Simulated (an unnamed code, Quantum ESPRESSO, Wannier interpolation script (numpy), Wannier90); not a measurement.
# Spin Hall response of AgI, part 2 of 2

How well does AgI turn a charge current into a spin current?

Quantum ESPRESSO and Wannier90; PBE, plane waves, spinors with spin–orbit coupling; Wannier interpolation.

So far. Step 2 (SCF on spinors): The run, held to time reversal, converged; its Fermi energy lies at 10.39 eV on this program's zero.

The database entry behind the starting cell lists a pressure of 6.4 GPa, so it need not match the best structure at ambient conditions.

**7. Check of the interpolation**

Level of this step: PBE plane-wave DFT on spinors with spin-orbit coupling, PseudoDojo norm-conserving fully relativistic potentials; Wannier interpolation (Wannier90).

Before any sum the model is held against the path.

File w.win:

```
(the same file with)
geninterp = true
```

Launch:

```sh
$ OMP_NUM_THREADS=1 postw90.x w > geninterp.out
```

Output:

```text
[excerpt: banners, tables of k-points and intermediate centres left out]
                                    SYSTEM
                                    ------
                              Lattice Vectors (Ang)
                    a_1     0.000000   2.928500   2.928500
                    a_2     2.928500   0.000000   2.928500
                    a_3     2.928500   2.928500   0.000000
                   Unit Cell Volume:      50.23029  (Ang^3)
                        Reciprocal-Space Vectors (Ang^-1)
                    b_1    -1.072765   1.072765   1.072765
                    b_2     1.072765  -1.072765   1.072765
                    b_3     1.072765   1.072765  -1.072765
 *----------------------------------------------------------------------------*
 |   Site       Fractional Coordinate          Cartesian Coordinate (Ang)     |
 +----------------------------------------------------------------------------+
 | ag   1   0.50000   0.50000   0.50000   |    2.92850   2.92850   2.92850    |
 | i    1   0.00000   0.00000   0.00000   |    0.00000   0.00000   0.00000    |
 *----------------------------------------------------------------------------*
 *-------------------------------- POSTW90 -----------------------------------*
 |  Number of Wannier Functions               :                20             |
 |  Number of electrons per state             :                 1             |
 |  Scissor shift applied to conduction bands :             0.000             |
 |  Number of valence bands                   :       not defined             |
 |  Fermi energy (eV)                         :             0.000             |
 |  Output verbosity (1=low, 5=high)          :                 1             |
 |  Timing Level (1=low, 5=high)              :                 1             |
[... cut ...]
 |  Global interpolation k-points defined     :                 F             |
 *----------------------------------------------------------------------------*
 *----------------------------------------------------------------------------*
 *------------------------Generic Band Interpolation--------------------------*
 |  Compute Properties at given k-points      :                 T             |
 |  Calculate band gradients                  :                 F             |
 |  Write data into a single file             :                 T             |
 *----------------------------------------------------------------------------*
 *---------------------------------- K-MESH ----------------------------------*
 +----------------------------------------------------------------------------+
 |                    Distance to Nearest-Neighbour Shells                    |
 |                    ------------------------------------                    |
 |          Shell             Distance (Ang^-1)          Multiplicity         |
 |          -----             -----------------          ------------         |
 +----------------------------------------------------------------------------+
 | The b-vectors are chosen automatically                                     |
 | The following shells are used:                       1                     |
 +----------------------------------------------------------------------------+
 |                        Shell   # Nearest-Neighbours                        |
 |                        -----   --------------------                        |
 |                          1               8                                 |
 +----------------------------------------------------------------------------+
 | Completeness relation is fully satisfied [Eq. (B1), PRB 56, 12847 (1997)]  |
 +----------------------------------------------------------------------------+
 |                  b_k Vectors (Ang^-1) and Weights (Ang^2)                  |
 |                  ----------------------------------------                  |
 |            No.         b_k(x)      b_k(y)      b_k(z)        w_b           |
 |            ---        --------------------------------     --------        |
 +----------------------------------------------------------------------------+
 |                           b_k Directions (Ang^-1)                          |
 |                           -----------------------                          |
 |            No.           x           y           z                         |
 |            ---        --------------------------------                     |
 +----------------------------------------------------------------------------+
 Reading restart information from file w.chk :
 written on   at 19:28:34 ... done
 *---------------------------------------------------------------------------*
 |                      Generic Band Interpolation routines                  |
 *---------------------------------------------------------------------------*
 |                                All done.                                  |
 *---------------------------------------------------------------------------*
 *===========================================================================*
 *===========================================================================*
 All done: postw90 exiting
```

Wannier model against the run's bands. The electronic bands at the labelled points (eV, zero at the Fermi level; # counts the bands kept):

| point | #11 | #12 | #13 | #14 | #15 | #16 | #17 | #18 |
| --- | --- | --- | --- | --- | --- | --- | --- | --- |
| Γ | -2.80 | -2.80 | -1.62 | -1.62 | -1.62 | -1.62 | 0.93 | 0.93 |
| X | -3.51 | -3.51 | -3.24 | -3.24 | -3.05 | -3.05 | 0.03 | 0.03 |
| U | -3.34 | -3.34 | -3.10 | -3.10 | -1.84 | -1.84 | 1.85 | 1.85 |
| K | -3.34 | -3.34 | -3.10 | -3.10 | -1.84 | -1.84 | 1.85 | 1.85 |
| Γ | -2.80 | -2.80 | -1.62 | -1.62 | -1.62 | -1.62 | 0.93 | 0.93 |
| L | -3.30 | -3.30 | -0.52 | -0.52 | -0.03 | -0.03 | 6.43 | 6.43 |

The same for DFT:

| point | #11 | #12 | #13 | #14 | #15 | #16 | #17 | #18 |
| --- | --- | --- | --- | --- | --- | --- | --- | --- |
| Γ | -2.80 | -2.80 | -1.62 | -1.62 | -1.62 | -1.62 | 0.93 | 0.93 |
| X | -3.51 | -3.51 | -3.24 | -3.24 | -3.05 | -3.05 | 0.03 | 0.03 |
| U | -3.31 | -3.31 | -3.08 | -3.08 | -1.92 | -1.92 | 1.64 | 1.64 |
| K | -3.31 | -3.31 | -3.08 | -3.08 | -1.92 | -1.92 | 1.64 | 1.64 |
| Γ | -2.80 | -2.80 | -1.62 | -1.62 | -1.62 | -1.62 | 0.93 | 0.93 |
| L | -3.30 | -3.30 | -0.52 | -0.52 | -0.03 | -0.03 | 2.70 | 2.70 |

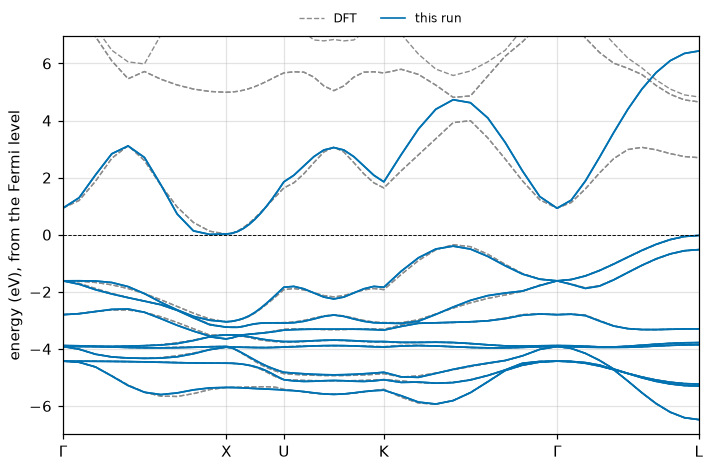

Electronic bands along the path; dashed: DFT.

Read from the output:

```
miss along the path near the Fermi energy, r.m.s.  : 0.0808 eV
miss along the path near the Fermi energy, largest : 0.294 eV
```

**8. Interpolation on dense meshes**

The spin Berry curvature peaks sharply where spin–orbit coupling splits states near the Fermi energy, so the sum is repeated on finer meshes, and a temperature smooths the occupation step.

A script takes Wannier90's subspace and gauge as they are, with no iterations of its own, and reads the exact spin matrices. Pairs of states closer than 0.02 eV are damped in the spin and orbital sums (the key broadening serves the optics alone). Meshes are rounded to multiples of the Wannier mesh, and the results are averaged over the point group, which imposes its zeros and equalities. 

File berry.in:

```
seed = w
model = wannier90
reduce_mesh = true
fermi_energy = 10.37697
temperature = 300
threads = 2
meshes = 28 28 28  60 60 60  92 92 92
outer_window = -3.94 19.62
frozen_window = -3.94 10.3
broadening = 0.1
```

Launch:

```sh
$ python berry.py berry.in
```

Output:

```text
Wannier interpolation of Berry-phase quantities

 bands 32, functions 20, k-points 64 (4 4 4), neighbours 8
 states in the outer window: 22 to 30; frozen: 16 to 18
 subspace: Omega_I = 23.5812 A^2 [...]; least singular value of the projections 4.17e-01; [...]; share on the trial orbitals 0.9841
 total spread 29.3472 A^2
   n      centre (A)                     spread (A^2)
   1    2.9285    2.9285    2.9285     3.0801
   2    2.9285    2.9285    2.9285     3.0801
   3    2.9285    2.9285    2.9285     0.7582
   4    2.9285    2.9285    2.9285     0.7582
   5    2.9285    2.9285    2.9285     0.7371
   6    2.9285    2.9285    2.9285     0.7371
[...]
sums are averaged over 96 operations of the point group (48 with time reversal)
 model ready after 0 s

 anomalous Hall conductivity at the Fermi level (S/cm)
   mesh            T = 0: yz          zx          xy    |  T: yz          zx          xy       seconds   points summed
   28   28   28          0.0         0.0         0.0  |         0.0         0.0         0.0       7.6     21952
   60   60   60          0.0         0.0         0.0  |         0.0         0.0         0.0       2.8      7680
   92   92   92          0.0         0.0         0.0  |         0.0         0.0         0.0       8.1     23296
 mesh 28 28 28: spin Hall z:xy x:yz y:zx      -7.4      -7.4      -7.4; orbital      54.9      54.9      54.9; Nernst   0.000   0.000   0.000
 mesh 60 60 60: spin Hall z:xy x:yz y:zx      -7.4      -7.4      -7.4; orbital      54.9      54.9      54.9; Nernst   0.000   0.000   0.000
 mesh 92 92 92: spin Hall z:xy x:yz y:zx      -7.4      -7.4      -7.4; orbital      54.9      54.9      54.9; Nernst   0.000   0.000   0.000
 largest part removed by the averaging on the shifted mesh 28 28 28 (noise of model and mesh): ahc 0, shc 0, ohc 0

 at the Fermi level, T = 300 K: states below 18.000, density of states 0.046 /eV a cell
[...]
plasma energies xx yy zz (eV):    0.326    0.326    0.326
[...]
spin Hall conductivity ((hbar/e) S/cm); rows current, columns field
   x         0.0        0.0        0.0
             0.0        0.0       -7.4
             0.0        7.4        0.0
   y         0.0        0.0        7.4
             0.0        0.0        0.0
            -7.4        0.0        0.0
   z         0.0       -7.4        0.0
             7.4        0.0        0.0
             0.0        0.0        0.0
 orbital (atom-centred) Hall conductivity ((hbar/e) S/cm); rows current, columns field
   x         0.0        0.0        0.0
             0.0        0.0       54.9
             0.0      -54.9        0.0
   y         0.0        0.0      -54.9
             0.0        0.0        0.0
            54.9        0.0        0.0
   z         0.0       54.9        0.0
           -54.9        0.0        0.0
             0.0        0.0        0.0
[...]
done after 19 s
```

Wall time 19 s (2 threads); peak memory 0.16 GiB; 37 s of CPU time.

The model misses the run's bands near the Fermi energy by more than 50 meV r.m.s. or 400 meV, so its sums are not taken as properties.

This step gave:

| Property | Result |
| --- | --- |
| least singular value of the projections | 0.4168 |
| miss along the path near the Fermi energy, r.m.s. | 0.0808 eV |
| miss along the path near the Fermi energy, largest | 0.294 eV |

**9. Spin Hall conductivity by postw90**

postw90 gives one component by its own formula, as a check of size and sign.

File w.win:

```
(the same file with)
berry = true
berry_task = shc
shc_method = qiao
berry_kmesh = 20 20 20
shc_alpha = 1
shc_beta = 2
shc_gamma = 3
kubo_adpt_smr = false
kubo_smr_fixed_en_width = 0.05
fermi_energy_min = 9.3770
fermi_energy_max = 11.3770
fermi_energy_step = 0.1
```

Launch:

```sh
$ OMP_NUM_THREADS=1 mpirun -n 2 postw90.x w > shc.out
```

Output:

```text
[excerpt: banners, tables of k-points and intermediate centres left out]
                                    SYSTEM
                                    ------
                              Lattice Vectors (Ang)
                    a_1     0.000000   2.928500   2.928500
                    a_2     2.928500   0.000000   2.928500
                    a_3     2.928500   2.928500   0.000000
                   Unit Cell Volume:      50.23029  (Ang^3)
                        Reciprocal-Space Vectors (Ang^-1)
                    b_1    -1.072765   1.072765   1.072765
                    b_2     1.072765  -1.072765   1.072765
                    b_3     1.072765   1.072765  -1.072765
 *----------------------------------------------------------------------------*
 |   Site       Fractional Coordinate          Cartesian Coordinate (Ang)     |
 +----------------------------------------------------------------------------+
 | ag   1   0.50000   0.50000   0.50000   |    2.92850   2.92850   2.92850    |
 | i    1   0.00000   0.00000   0.00000   |    0.00000   0.00000   0.00000    |
 *----------------------------------------------------------------------------*
 *-------------------------------- POSTW90 -----------------------------------*
 |  Number of Wannier Functions               :                20             |
 |  Number of electrons per state             :                 1             |
 |  Scissor shift applied to conduction bands :             0.000             |
 |  Number of valence bands                   :       not defined             |
 |  Fermi energy     :      21 steps from    9.377 to   11.377 eV             |
 |  Output verbosity (1=low, 5=high)          :                 1             |
 |  Timing Level (1=low, 5=high)              :                 1             |
[... cut ...]
 +----------------------------------------------------------------------------+
 | Completeness relation is fully satisfied [Eq. (B1), PRB 56, 12847 (1997)]  |
 +----------------------------------------------------------------------------+
 |                  b_k Vectors (Ang^-1) and Weights (Ang^2)                  |
 |                  ----------------------------------------                  |
 |            No.         b_k(x)      b_k(y)      b_k(z)        w_b           |
 |            ---        --------------------------------     --------        |
 +----------------------------------------------------------------------------+
 |                           b_k Directions (Ang^-1)                          |
 |                           -----------------------                          |
 |            No.           x           y           z                         |
 |            ---        --------------------------------                     |
 +----------------------------------------------------------------------------+
 Reading restart information from file w.chk :
 written on   at 19:28:34 ... done
 Reading overlaps from w.mmn in get_AA_R
 Reading spin matrices from w.spn in get_SS_R : Created
 Reading spin matrices from w.spn in get_SHC_R : Created
 Reading overlaps from w.mmn in get_SHC_R
 Properties calculated in module  b e r r y
   * Spin Hall Conductivity
     Qiao's SHC (Phys.Rev.B 98.214402)
     Fermi energy scan
 Calculation started
 Interpolation grid: 20 20 20
 Using fixed smearing
       fixed smearing width    0.050 eV
 Output data files related to Spin Hall conductivity:
   * w-shc-fermiscan.dat
 All done: postw90 exiting
```

T = 0 K, mesh [20, 20, 20]; the frozen window ends at -0.1 eV, and values beyond are untested. Table of spin Hall conductivity, z:xy by shift of the Fermi energy, zero at the Fermi energy typed for the model:

```
shift of the Fermi energy (eV)  spin Hall conductivity, z:xy ((hbar/e) S/cm)
                        -1.000                                          11.3
                        -0.900                                          -4.2
                        -0.800                                           1.8
                        -0.700                                          -5.3
                        -0.600                                           1.4
                        -0.500                                          -3.1
                        -0.400                                           3.8
                        -0.300                                          -4.1
                        -0.200                                          -7.1
                        -0.100                                          -5.1
                         0.000                                          -4.5
                         0.100                                          -4.2
                         0.200                                          -2.6
                         0.300                                          -2.3
                         0.400                                          -1.4
                         0.500                                          -0.6
                         0.600                                             0
                         0.700                                             0
                         0.800                                             0
                         0.900                                             0
                         1.000                                             0
```

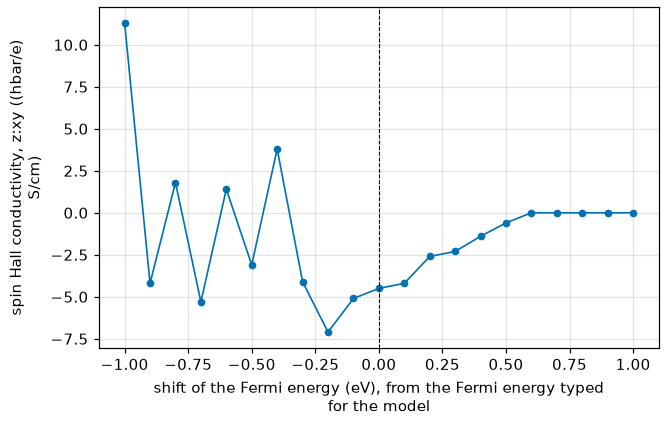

Spin Hall conductivity, z:xy, plotted against shift of the Fermi energy.

The scan is centred on the Fermi energy typed for the model. At zero temperature and on this coarse mesh it is a rough check.

**10. Results**

```
Hall conductivities : none obtained
```

What this shows: No Hall value is taken from this chain: the model missed its limits, as told above.

[Logs and program files are shortened in this print: banners, set-up blocks, solver, clock and traceback lines can be left out without a mark of their own.]

[Logs are printed without paths, hosts, clocks, repeated set-up lines and the standing remarks that a program may print on its own settings, such as how far it seeks lower states.]

[Hosts, paths, dates, database ids (printed as entryN), source tags and the programs' standing remarks are cut or masked in the printed files.]

[Where a cell is said to come from a database of computed structures, the database is the Materials Project.]

[Lattice constants of own cells that a recipe calls measured were typed without a cited source.]

[This study's Quantum ESPRESSO runs used version 7.5.]
